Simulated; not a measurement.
# Ca4AlO: what a guessed cell relaxes into, part 2 of 3

The task: take a trial cell of Ca4AlO to zero force and stress.

DFT PBE, scalar-relativistic, plane waves, PAW.

## (4) Coarse relaxation

The input, input.yaml:

```yaml
crystal:
  lattice:
    - [0.0, 3.88906407, 3.88906407]
    - [3.88906407, 0.0, 3.88906407]
    - [3.88906407, 3.88906407, 0.0]
  atoms:
    - { symbol: Ca, position: [0.87394401, 0.375352, 0.375352] }
    - { symbol: Ca, position: [0.375352, 0.375352, 0.375352] }
    - { symbol: Ca, position: [0.375352, 0.87394401, 0.375352] }
    - { symbol: Ca, position: [0.375352, 0.375352, 0.87394401] }
    - { symbol: Al, position: [0.0, 0.0, 0.0] }
    - { symbol: O, position: [0.75, 0.75, 0.75] }
basis:
  ecutwfc: 420
kpoints:
  mp_grid: { grid: [4, 4, 4] }
hamiltonian:
  xc: pbe
scf:
  occupations: { method: gaussian, width: 0.1 }
  lower_state_search: "off"
output:
  forces: true
  stress: true
  eigenvalues: true
relax:
  adjacent_minimum: "off"
  f_tol: 0.04
  max_steps: 70
  cell: { stress_tol: 0.4 }
```

On the command line:

```sh
$ dft run input.yaml --threads 1 --pin off --max-ram 2560MiB --backend cpu --events-out ev --progress --plain --runs-dir out
```

Standard output:

```text
Warning: RAYON_NUM_THREADS=1 ignored (pool sized by the plan → 1); use --threads N
Engine: dft, x86_64-unknown-linux-gnu
Pseudopotentials: kind: paw
Pseudopotential: Ca, paw, valence charge 10, recommended cutoff 420 eV (normal), Ca.paw
Pseudopotential: Al, paw, valence charge 3, recommended cutoff 420 eV (normal), Al.paw
Pseudopotential: O, paw, valence charge 6, recommended cutoff 420 eV (normal), O.paw
Functional definition: PBE
  parameter kappa = 0.804
  parameter beta = 0.06672455060314922
  exchange = pbe_x(kappa = kappa, mu = beta*pi^2/3)
  correlation = pbe_c(beta = beta)
Crystal: 6 atoms, lattice volume = 117.643 Å³
Basis set: ecut = 420 eV, 2277 PW (Γ), exchange–correlation on 80×80×80 points (8 copies of the dense FFT grid, shifted against one another)
Bands: 31, of which v1, the nominal top of the filled ones, is band 25 counted from 1 (24 counted from 0)
Symmetry: 24 space group operations
Space group: F-43m (ITA 216), of the structure as read, at distance tolerance 4.9e-5 Å
k-points: 8 of 64 (time reversal used)
Non-local potential: Ca, projectors of the file, l = 0: 3, l = 1: 2, l = 2: 2
Non-local potential: Al, projectors of the file, l = 0: 2, l = 1: 2, l = 2: 1
Non-local potential: O, projectors of the file, l = 0: 2, l = 1: 2, l = 2: 1
PAW form: soft (Blöchl's): semilocal exchange-correlation on the pseudo side does not see the compensation charge
PAW one-centre angular grid: Ca, 110 points (default); XC on 64 Gauss nodes
PAW one-centre angular grid: Al, 110 points (default); XC on 64 Gauss nodes
PAW one-centre angular grid: O, 110 points (default); XC on 64 Gauss nodes
Initial density: superposition of atomic densities (neutral atoms: chi_scale 0, normalization atom), corrected by the library's trained network
Initial wavefunctions: pseudopotential atomic-orbital guess
Functional: x = pbe(κ = 0.804, μ = 0.2195149727645171), c = pbe(β = 0.06672455060314922)
SCF iter   1: F=—  HF=-8364.174820 eV  |F-HF|=—  |Δ(HF+E_count)|=         —  Δρ=9.65e-3  dr2=1.82e-1  ethr=1.77e-3  ⟨swp⟩=9.1  Hψ=1263  notcnv=0
preconditioner: auto → Kerker (q_TF=auto, 2.358 Å⁻¹)  [metal: Δε(μ)=0.114 eV  Ē_g=3.372 eV  σ=0.100 eV  W_gap=0.45  n_scr=26 (ndim 8)  ℏωp=13.3 eV  f_vac=0.000  D(μ)=8.04/eV (n_scr^D=64)]
SCF iter   2: F=—  HF=-8364.153691 eV  |F-HF|=—  |Δ(HF+E_count)|=   2.11e-2  Δρ=4.60e-3  dr2=4.82e-2  ethr=3.72e-4  ⟨swp⟩=1.4  Hψ=315  notcnv=0
SCF iter   3: F=—  HF=-8364.147358 eV  |F-HF|=—  |Δ(HF+E_count)|=   6.33e-3  Δρ=9.10e-4  dr2=1.75e-3  ethr=9.84e-5  ⟨swp⟩=2.0  Hψ=281  notcnv=0
SCF iter   4: F=—  HF=-8364.147133 eV  |F-HF|=—  |Δ(HF+E_count)|=   2.25e-4  Δρ=2.23e-4  dr2=1.17e-4  ethr=3.56e-6  ⟨swp⟩=2.0  Hψ=287  notcnv=0
SCF iter   5: F=—  HF=-8364.147112 eV  |F-HF|=—  |Δ(HF+E_count)|=   2.02e-5  Δρ=7.24e-5  dr2=1.18e-5  ethr=2.40e-7  ⟨swp⟩=2.0  Hψ=298  notcnv=0
SCF iter   6: F=—  HF=-8364.147108 eV  |F-HF|=—  |Δ(HF+E_count)|=   4.58e-6  Δρ=4.06e-5  dr2=2.21e-6  ethr=2.41e-8  ⟨swp⟩=2.4  Hψ=347  notcnv=0  defer=3
SCF iter   7: F=—  HF=-8364.147108 eV  |F-HF|=—  |Δ(HF+E_count)|=   4.13e-8  Δρ=7.99e-6  dr2=1.13e-7  ethr=4.52e-9  ⟨swp⟩=2.0  Hψ=306  notcnv=0  defer=3
SCF iter   8: F=-8364.147108 eV  HF=-8364.147108 eV  |F-HF|=1.78e-9  |Δ(HF+E_count)|=   8.26e-9  Δρ=1.73e-6  dr2=4.00e-9  ethr=2.04e-10  ⟨swp⟩=8.6  Hψ=1021  notcnv=0
SCF 1 converged in 8 iterations: F = -8364.147108 eV  dr2 = 4.00e-9
relax step   1: F+E_penalty+E_count = -8364.14710774 eV  Δ(F+E_penalty+E_count) = +0.000e0 eV  max|allowed force component| = 1.166e-1 eV/Å  Δτ_max = 0.0000 Å  P = +15.096 GPa  Ω = 117.643 Å³  (8 SCF iters, dr2 threshold 1.00e-7 eV, accepted)
Crystal: 6 atoms, lattice volume = 135.700 Å³
Basis set: ecut = 420 eV, 2685 PW (Γ), exchange–correlation on 80×80×80 points (8 copies of the dense FFT grid, shifted against one another)
Initial density: handed on by an earlier stage of this run
Initial wavefunctions: those handed on with the density
SCF iter   1: F=—  HF=-8366.055815 eV  |F-HF|=—  |Δ(HF+E_count)|=         —  Δρ=4.18e-2  dr2=4.60e0  ethr=3.10e-3  ⟨swp⟩=6.4  Hψ=955  notcnv=0
preconditioner: auto → Kerker (q_TF=auto, 2.302 Å⁻¹)  [metal: Δε(μ)=0.071 eV  Ē_g=3.629 eV  σ=0.100 eV  W_gap=0.36  n_scr=26 (ndim 8)  ℏωp=12.3 eV  f_vac=0.000  D(μ)=8.26/eV (n_scr^D=64)]
SCF iter   2: F=—  HF=-8365.731808 eV  |F-HF|=—  |Δ(HF+E_count)|=   3.24e-1  Δρ=4.60e-2  dr2=2.71e0  ethr=3.10e-3  ⟨swp⟩=2.0  Hψ=422  notcnv=0  defer=9
SCF iter   3: F=—  HF=-8365.468679 eV  |F-HF|=—  |Δ(HF+E_count)|=   2.63e-1  Δρ=7.71e-3  dr2=3.16e-1  ethr=3.10e-3  ⟨swp⟩=2.0  Hψ=405  notcnv=0  defer=7
SCF iter   4: F=—  HF=-8365.430995 eV  |F-HF|=—  |Δ(HF+E_count)|=   3.77e-2  Δρ=1.54e-2  dr2=4.51e-1  ethr=6.44e-4  ⟨swp⟩=2.2  Hψ=339  notcnv=0  defer=7
SCF iter   5: F=—  HF=-8365.396981 eV  |F-HF|=—  |Δ(HF+E_count)|=   3.40e-2  Δρ=6.03e-3  dr2=6.89e-2  ethr=6.44e-4  ⟨swp⟩=1.1  Hψ=313  notcnv=0  defer=8
SCF iter   6: F=—  HF=-8365.390797 eV  |F-HF|=—  |Δ(HF+E_count)|=   6.18e-3  Δρ=7.80e-4  dr2=1.01e-3  ethr=1.41e-4  ⟨swp⟩=2.0  Hψ=271  notcnv=0  defer=8
SCF iter   7: F=—  HF=-8365.390711 eV  |F-HF|=—  |Δ(HF+E_count)|=   8.64e-5  Δρ=6.86e-5  dr2=8.93e-6  ethr=2.06e-6  ⟨swp⟩=2.0  Hψ=292  notcnv=0  defer=8
SCF iter   8: F=—  HF=-8365.390743 eV  |F-HF|=—  |Δ(HF+E_count)|=   3.27e-5  Δρ=4.02e-5  dr2=4.13e-6  ethr=1.82e-8  ⟨swp⟩=2.8  Hψ=383  notcnv=0  defer=8
SCF iter   9: F=—  HF=-8365.390743 eV  |F-HF|=—  |Δ(HF+E_count)|=   2.60e-7  Δρ=1.54e-5  dr2=6.31e-7  ethr=8.42e-9  ⟨swp⟩=1.9  Hψ=253  notcnv=0  defer=8
SCF iter  10: F=-8365.390743 eV  HF=-8365.390743 eV  |F-HF|=1.68e-9  |Δ(HF+E_count)|=   6.83e-8  Δρ=1.24e-6  dr2=3.48e-9  ethr=1.22e-9  ⟨swp⟩=9.5  Hψ=918  notcnv=0
SCF 2 converged in 10 iterations: F = -8365.390743 eV  dr2 = 3.48e-9
relax step   2: F+E_penalty+E_count = -8365.39074299 eV  Δ(F+E_penalty+E_count) = -1.244e0 eV  max|allowed force component| = 2.040e-1 eV/Å  Δτ_max = 0.0115 Å  P = +7.828 GPa  Ω = 135.700 Å³  energy of the carried Pulay correction = -1.189e-2 eV  (10 SCF iters, dr2 threshold 6.00e-7 eV, accepted)
Crystal: 6 atoms, lattice volume = 155.486 Å³
Basis set: ecut = 420 eV, 3071 PW (Γ), exchange–correlation on 80×80×80 points (8 copies of the dense FFT grid, shifted against one another)
SCF iter   1: F=—  HF=-8366.675262 eV  |F-HF|=—  |Δ(HF+E_count)|=         —  Δρ=4.09e-2  dr2=5.30e0  ethr=3.10e-3  ⟨swp⟩=6.6  Hψ=1040  notcnv=0
preconditioner: auto → Kerker (q_TF=auto, 2.251 Å⁻¹)  [metal: Δε(μ)=0.097 eV  Ē_g=3.367 eV  σ=0.100 eV  W_gap=0.49  n_scr=26 (ndim 8)  ℏωp=11.5 eV  f_vac=0.000  D(μ)=5.74/eV (n_scr^D=58)]
SCF iter   2: F=—  HF=-8366.508864 eV  |F-HF|=—  |Δ(HF+E_count)|=   1.66e-1  Δρ=5.88e-2  dr2=6.10e0  ethr=3.10e-3  ⟨swp⟩=2.0  Hψ=421  notcnv=0  defer=11
SCF iter   3: F=—  HF=-8366.060131 eV  |F-HF|=—  |Δ(HF+E_count)|=   4.49e-1  Δρ=9.71e-3  dr2=2.01e-1  ethr=3.10e-3  ⟨swp⟩=2.1  Hψ=403  notcnv=0  defer=7
SCF iter   4: F=—  HF=-8366.023273 eV  |F-HF|=—  |Δ(HF+E_count)|=   3.69e-2  Δρ=1.27e-2  dr2=2.98e-1  ethr=4.11e-4  ⟨swp⟩=2.1  Hψ=316  notcnv=0  defer=9
SCF iter   5: F=—  HF=-8365.996318 eV  |F-HF|=—  |Δ(HF+E_count)|=   2.70e-2  Δρ=1.21e-3  dr2=4.21e-3  ethr=4.11e-4  ⟨swp⟩=2.0  Hψ=371  notcnv=0  defer=9
SCF iter   6: F=—  HF=-8365.996683 eV  |F-HF|=—  |Δ(HF+E_count)|=   3.65e-4  Δρ=9.55e-4  dr2=3.68e-3  ethr=8.58e-6  ⟨swp⟩=1.0  Hψ=256  notcnv=0  defer=10
SCF iter   7: F=—  HF=-8365.996391 eV  |F-HF|=—  |Δ(HF+E_count)|=   2.91e-4  Δρ=5.36e-4  dr2=9.33e-4  ethr=7.52e-6  ⟨swp⟩=1.0  Hψ=238  notcnv=0  defer=10
SCF iter   8: F=—  HF=-8365.996328 eV  |F-HF|=—  |Δ(HF+E_count)|=   6.37e-5  Δρ=2.77e-4  dr2=2.43e-4  ethr=1.90e-6  ⟨swp⟩=1.0  Hψ=238  notcnv=0  defer=10
SCF iter   9: F=—  HF=-8365.996309 eV  |F-HF|=—  |Δ(HF+E_count)|=   1.88e-5  Δρ=7.01e-5  dr2=1.80e-5  ethr=4.95e-7  ⟨swp⟩=1.9  Hψ=255  notcnv=0  defer=10
SCF iter  10: F=-8365.996307 eV  HF=-8365.996307 eV  |F-HF|=2.81e-7  |Δ(HF+E_count)|=   1.63e-6  Δρ=8.93e-6  dr2=3.23e-7  ethr=1.22e-9  ⟨swp⟩=8.9  Hψ=1022  notcnv=0
SCF 3 converged in 10 iterations: F = -8365.996307 eV  dr2 = 3.23e-7
relax step   3: F+E_penalty+E_count = -8365.99630703 eV  Δ(F+E_penalty+E_count) = -6.056e-1 eV  max|allowed force component| = 3.597e-1 eV/Å  Δτ_max = 0.0456 Å  P = +2.972 GPa  Ω = 155.486 Å³  energy of the carried Pulay correction = -2.313e-2 eV  (10 SCF iters, dr2 threshold 6.00e-7 eV, accepted)
[... 13 lines left out ...]
relax step   4: F+E_penalty+E_count = -8366.16617109 eV  Δ(F+E_penalty+E_count) = -1.699e-1 eV  max|allowed force component| = 1.328e-2 eV/Å  Δτ_max = 0.0260 Å  P = +0.301 GPa  Ω = 170.074 Å³  energy of the carried Pulay correction = -3.044e-2 eV  (8 SCF iters, dr2 threshold 6.00e-7 eV, accepted)
[... 12 lines left out ...]
relax step   5: F+E_penalty+E_count = -8366.36731383 eV  Δ(F+E_penalty+E_count) = -2.011e-1 eV  max|allowed force component| = 1.334e-2 eV/Å  Δτ_max = 0.0000 Å  P = +1.644 GPa  Ω = 170.074 Å³  stress off target by 1.64e0 GPa  SCF on the basis re-selected at this cell (its energy is not comparable with the rows above)  (7 SCF iters)
[... 13 lines left out ...]
relax step   6: F+E_penalty+E_count = -8366.43133075 eV  Δ(F+E_penalty+E_count) = -6.402e-2 eV  max|allowed force component| = 2.865e-3 eV/Å  Δτ_max = 0.0021 Å  P = +0.593 GPa  Ω = 180.373 Å³  energy of the carried Pulay correction = -6.579e-3 eV  (7 SCF iters, dr2 threshold 6.00e-7 eV, accepted)
[... 12 lines left out ...]
relax step   7: F+E_penalty+E_count = -8366.43710856 eV  Δ(F+E_penalty+E_count) = -5.778e-3 eV  max|allowed force component| = 3.630e-3 eV/Å  Δτ_max = 0.0001 Å  P = -0.032 GPa  Ω = 188.029 Å³  energy of the carried Pulay correction = -1.366e-2 eV  (7 SCF iters, dr2 threshold 6.00e-7 eV, accepted)
iter 1 solved again at ethr=2.31e-5 eV; its pass at ethr=3.10e-3 eV (dr2=1.13e-2 eV) is discarded
SCF iter   1: F=—  HF=-8366.451486 eV  |F-HF|=—  |Δ(HF+E_count)|=         —  Δρ=4.51e-4  dr2=1.50e-4  ethr=2.31e-5  ⟨swp⟩=2.4  Hψ=1729  notcnv=0
eigensolver tolerance schedule: the retry pair's looser diagonalisation over-reported the residual by 74.36 of it (diagonalisation noise at 1.27 of the residual, at the tolerance the schedule requests for it); recorded, not acted on — ethr = c·dr2/N_el stays at c = 1.0e-1
preconditioner: auto → Kerker (q_TF=auto, 2.180 Å⁻¹)  [metal: Δε(μ)=0.009 eV  Ē_g=2.580 eV  σ=0.100 eV  W_gap=0.05  n_scr=26 (ndim 8)  ℏωp=10.5 eV  f_vac=0.000  D(μ)=12.16/eV (n_scr^D=136)]
SCF iter   2: F=—  HF=-8366.451681 eV  |F-HF|=—  |Δ(HF+E_count)|=   1.95e-4  Δρ=1.89e-4  dr2=9.80e-6  ethr=3.07e-7  ⟨swp⟩=3.0  Hψ=459  notcnv=0
SCF iter   3: F=—  HF=-8366.451738 eV  |F-HF|=—  |Δ(HF+E_count)|=   5.73e-5  Δρ=4.04e-5  dr2=4.24e-7  ethr=2.00e-8  ⟨swp⟩=2.0  Hψ=319  notcnv=0
SCF iter   4: F=—  HF=-8366.451858 eV  |F-HF|=—  |Δ(HF+E_count)|=   1.20e-4  Δρ=5.60e-6  dr2=3.56e-8  ethr=8.65e-10  ⟨swp⟩=2.0  Hψ=343  notcnv=0
SCF iter   5: F=—  HF=-8366.451858 eV  |F-HF|=—  |Δ(HF+E_count)|=   1.81e-8  Δρ=1.25e-6  dr2=9.41e-9  ethr=7.26e-11  ⟨swp⟩=2.0  Hψ=384  notcnv=0
SCF iter   6: F=-8366.451858 eV  HF=-8366.451858 eV  |F-HF|=3.82e-11  |Δ(HF+E_count)|=  1.58e-10  Δρ=4.57e-7  dr2=4.24e-10  ethr=7.84e-12  ⟨swp⟩=5.0  Hψ=830  notcnv=0
SCF 8 converged in 6 iterations: F = -8366.451858 eV  dr2 = 4.24e-10
relax step   8: F+E_penalty+E_count = -8366.45185820 eV  Δ(F+E_penalty+E_count) = -1.475e-2 eV  max|allowed force component| = 3.692e-3 eV/Å  Δτ_max = 0.0000 Å  P = -0.014 GPa  Ω = 188.029 Å³  stress off target by 1.41e-2 GPa  SCF on the basis re-selected at this cell (its energy is not comparable with the rows above)  (6 SCF iters)
basis re-selected at this cell: Δ(F+E_penalty+E_count) = -1.475e-2 eV, ΔP = +0.018 GPa vs the last step (what re-selecting the basis moved, of the pressure what is left beyond the Pulay correction that the steps carried, after the strain that the cell walked since its last selection, with what the two solves' SCF thresholds leave and, on support functions, any second-order correction that the steps lacked; it is no measure of the basis error at this ecutwfc). This SCF's stress stands 1.41e-2 GPa from its target on what of the cell is left free (relax.cell.stress_tol is 4.00e-1 GPa) and its largest allowed force component is 3.69e-3 eV/Å (relax.f_tol is 4.00e-2 eV/Å): within both
SCF converged after 6 iterations
Free energy (F): -8366.451858 eV
Harris-Foulkes:  -8366.451858 eV  (|F-HF|=3.82e-11)
Internal energy: -8366.391050 eV  (E = F + TS)
E sigma→0 (E₀):  -8366.421454 eV
Entropy (-TS):   -0.060809 eV (-10.135 meV/atom)
Fermi energy:    4.727986 eV
--- Per-component energies (eV) ---
  E_band       = -697.159339
  E_kinetic    = 1298.344711
  E_local      = -3984.160195  (includes V_loc(G=0)·N_el)
  E_nonlocal   = 315.445118
  E_hartree    = 1384.016001
  E_xc         = -656.119315
  E_vxc        = -799.269819  (∫ρ·V_xc dr)
  E_paw        = -4056.930108  (= ΣΔE_a)
  E_vpaw       = -295.553443  (= ΣTr[D̂ρ^β])
  E_aug_tail   = 0.002205  (compensation charges beyond the density's cutoff)
  E_ewald      = -2666.989467
  E_smearing   = -0.060809  (= −TS)
  E_closure    = -0.000000  (closes the sum)
  Σ components = -8366.451858   (vs F -8366.451858, Δ=0.00e0)
--- Forces (eV/Å), atoms counted from 1 ---
  atom   1  Ca    -0.00369152     0.00369152     0.00369152
  atom   2  Ca    -0.00369152    -0.00369152    -0.00369152
  atom   3  Ca     0.00369152    -0.00369152     0.00369152
  atom   4  Ca     0.00369152     0.00369152    -0.00369152
  atom   5  Al    -0.00000000    -0.00000000    -0.00000000
  atom   6  O      0.00000000     0.00000000    -0.00000000
  max |Σ_I F_I| component: 3.21e-17 eV/Å
--- Stress (GPa, compression-positive) ---
       -0.014130      -0.000000      -0.000000
       -0.000000      -0.014130       0.000000
       -0.000000       0.000000      -0.014130
  P = ⅓ Tr σ = -0.0141 GPa (-0.141 kbar)
--- Band table (eV; the first three rows and the last of 8) ---
  k-point 0: bands = ["-36.9798", "-36.8756", "-36.8756", "-36.8756", "-18.4669", "-18.1298", "-18.1298", "-18.1298", "-18.0303", "-18.0303", "-17.7810", "-17.7810", "-17.7810", "-17.6854", "-17.6854", "-17.6854", "-10.5124", "0.1256", "2.8206", "3.5036", "3.5036", "3.5036", "4.6856", "4.6856", "4.6856", "4.9930", "4.9930", "4.9930", "6.2810", "6.3893", "6.3893"]
  k-point 1: bands = ["-36.9690", "-36.8867", "-36.8756", "-36.8756", "-18.4036", "-18.1076", "-18.1040", "-18.1040", "-18.0110", "-18.0110", "-17.8190", "-17.8190", "-17.7810", "-17.7806", "-17.6951", "-17.6951", "-10.5114", "0.3247", "2.6209", "3.5131", "3.5131", "3.6108", "4.4573", "4.5865", "4.5865", "5.1703", "5.3687", "5.3687", "6.2678", "6.5050", "6.5050"]
  k-point 2: bands = ["-36.9540", "-36.9019", "-36.8756", "-36.8756", "-18.3331", "-18.0846", "-18.0846", "-17.9962", "-17.9720", "-17.9353", "-17.9353", "-17.9107", "-17.9107", "-17.7809", "-17.7011", "-17.7011", "-10.5104", "0.6005", "2.1863", "3.5236", "3.5236", "3.9603", "4.5601", "4.5601", "4.7606", "4.9556", "5.7135", "5.7135", "5.7304", "6.8245", "6.8433"]
  k-point 7: bands = ["-36.9296", "-36.9265", "-36.8757", "-36.8757", "-18.1835", "-18.1739", "-18.0409", "-18.0369", "-17.9474", "-17.9393", "-17.9390", "-17.9353", "-17.8334", "-17.8334", "-17.7463", "-17.7460", "-10.5097", "0.7379", "2.7025", "2.7220", "3.7717", "3.9314", "4.1019", "4.2769", "5.0038", "5.4802", "5.7668", "6.0697", "6.2855", "6.4097", "6.4536"]
--- Relaxed structure (6 steps of the walk, 6 accepted, 2 SCFs on fresh bases) ---
  F+E_penalty+E_count = -8366.45185820 eV   max|allowed force component| = 3.692e-3 eV/Å   (the final SCF, on the basis selected at the relaxed cell)
  cell:  # Å, volume = 188.0294 Å³
    - [-1.9851982539970786e-33, 4.54707282290236, 4.54707282290236]
    - [4.54707282290236, 3.9658346952103494e-33, 4.54707282290236]
    - [4.54707282290236, 4.54707282290236, 7.812840689358842e-33]
  atoms:
    - { symbol: Ca, position: [0.8761825156415846, 0.3746058281194717, 0.37460582811947163] }
    - { symbol: Ca, position: [0.3746058281194717, 0.3746058281194717, 0.3746058281194717] }
    - { symbol: Ca, position: [0.3746058281194717, 0.8761825156415846, 0.37460582811947163] }
    - { symbol: Ca, position: [0.3746058281194717, 0.3746058281194717, 0.8761825156415846] }
    - { symbol: Al, position: [-1.4667816151062376e-17, -1.3924396721283048e-17, -1.3608153065412073e-17] }
    - { symbol: O, position: [0.7500000000000001, 0.7500000000000001, 0.7500000000000001] }
```

It took 56 s on 1 thread of Intel Xeon at 2.50GHz (Skylake/Cascade Lake), shared host; peak memory 0.41 GiB.

Step by step:

| step | E - E(step 1) (eV/cell) | largest force component (eV/Å) | pressure (GPa) | volume (Å³) |
| --- | --- | --- | --- | --- |
| 1 | 0.0000 | 0.1166 | 15.10 | 117.64 |
| 2 | -1.2436 | 0.2040 | 7.83 | 135.70 |
| 3 | -1.8492 | 0.3598 | 2.97 | 155.49 |
| 4 | -2.0191 | 0.0133 | 0.30 | 170.07 |
| 5 | -2.2202 | 0.0133 | 1.64 | 170.07 |
| 6 | -2.2842 | 0.0029 | 0.59 | 180.37 |
| 7 | -2.2900 | 0.0036 | -0.03 | 188.03 |
| 8 | -2.3048 | 0.0037 | -0.01 | 188.03 |

Step 1 is the start. Steps 5, 8 each repeat the geometry before them on a plane-wave basis chosen anew, so the energy can jump there without any move.

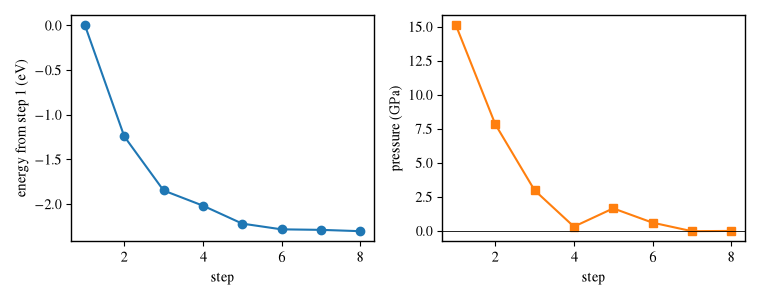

Energy and pressure along the relaxation.

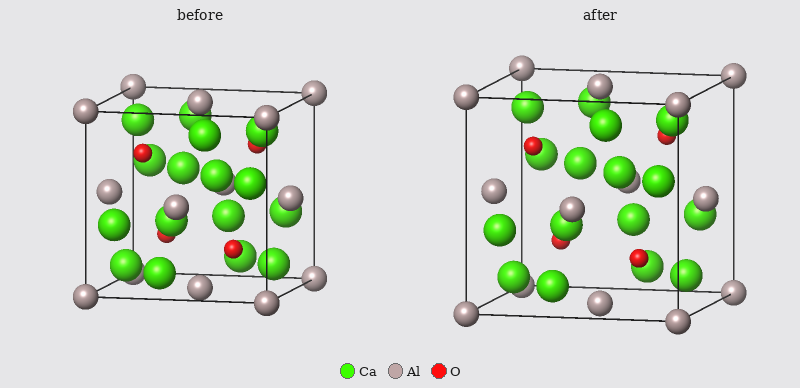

Before and after, at one scale.

Lengths and angles in the start's conventional setting:

|  | before | after | change |
| --- | --- | --- | --- |
| a (Å) | 7.778 | 9.094 | +16.9 % |
| b (Å) | 7.778 | 9.094 | +16.9 % |
| c (Å) | 7.778 | 9.094 | +16.9 % |
| volume (Å³/atom) | 19.61 | 31.34 | +59.8 % |
| shortest distance (Å) | 2.742 | 3.205 | +16.9 % |
| space group (0.01 Å) | F-43m | F-43m | same |

The run keeps the 24 symmetry operations of the start, so it could not have lowered the symmetry.

## (5) Spin check on a coarse mesh

The input, input.yaml:

```yaml
crystal:
  lattice:
    - [0.0, 4.5470728229, 4.5470728229]
    - [4.5470728229, 0.0, 4.5470728229]
    - [4.5470728229, 4.5470728229, 0.0]
  atoms:
    - { symbol: Ca, position: [0.6253941719, 0.6253941719, 0.1238174844] }
    - { symbol: Ca, position: [0.6253941719, 0.1238174844, 0.6253941719] }
    - { symbol: Ca, position: [0.1238174844, 0.6253941719, 0.6253941719] }
    - { symbol: Ca, position: [0.6253941719, 0.6253941719, 0.6253941719] }
    - { symbol: Al, position: [0.0, 0.0, 0.0] }
    - { symbol: O, position: [0.25, 0.25, 0.25], spin: 1.0 }
basis:
  ecutwfc: 420
kpoints:
  mp_grid: { grid: [4, 4, 4] }
hamiltonian:
  xc: pbe
scf:
  occupations: { method: gaussian, width: 0.1 }
  lower_state_search: "off"
output:
  forces: true
  stress: true
  eigenvalues: true
  populations: true
magnetization:
  spin_polarized: true
```

On the command line:

```sh
$ dft run input.yaml --threads 1 --pin off --max-ram 2560MiB --backend cpu --events-out ev --progress --plain --runs-dir out
```

Standard output (excerpt; [...] marks lines left out):

```text
[...]
SCF converged after 23 iterations
Magnetization: 0.7940 μB (24.8970 up, 24.1030 down)
Absolute magnetization: 0.8692 μB (∫|ρ↑−ρ↓|, with the PAW one-centre terms)
Spin contamination: 0.0246 ħ² per cell (⟨S²⟩ above its minimum at these occupations)
[...]
        0.000000       0.004800       0.000000
       -0.000000       0.000000       0.004800
  P = ⅓ Tr σ = 0.0048 GPa (0.048 kbar)
--- Band table (eV; the first three rows and the last of 16) ---
[...]
--- Löwdin populations: 6 sites ---
  site symbol       q [e]    m [muB]
     0     Ca      8.8543     0.0009
     1     Ca      8.8543     0.0009
     2     Ca      8.8543     0.0009
     3     Ca      8.8543     0.0009
     4     Al      4.5300     0.4106
     5      O      6.9440     0.2309
  spilling = 0.043035 (of n_electrons = 49.000000)
```

Wall time 38 s (1 thread of Intel Xeon at 2.50GHz (Skylake/Cascade Lake), shared host); peak memory 0.45 GiB.

By site:

```
atom  moment in the atom's sphere (μB)  Löwdin electrons
 Ca1                              0.03              8.85
 Ca2                              0.03              8.85
 Ca3                              0.03              8.85
 Ca4                              0.03              8.85
 Al5                              0.19              4.53
  O6                              0.22              6.94
```

The Löwdin counts miss 2.11 of the 49 electrons, which the atomic orbitals do not span, so they are no charges.

The same cell is solved with trial moments on O. The largest site moment that stays is 0.22 μB and the cell's total 0.79 μB. The workflow keeps spin only above 0.25 μB on a site, so the next run goes without spin, although a moment survived, so a magnetic state may lie a little lower.

(Continued in part 3 of 3.)
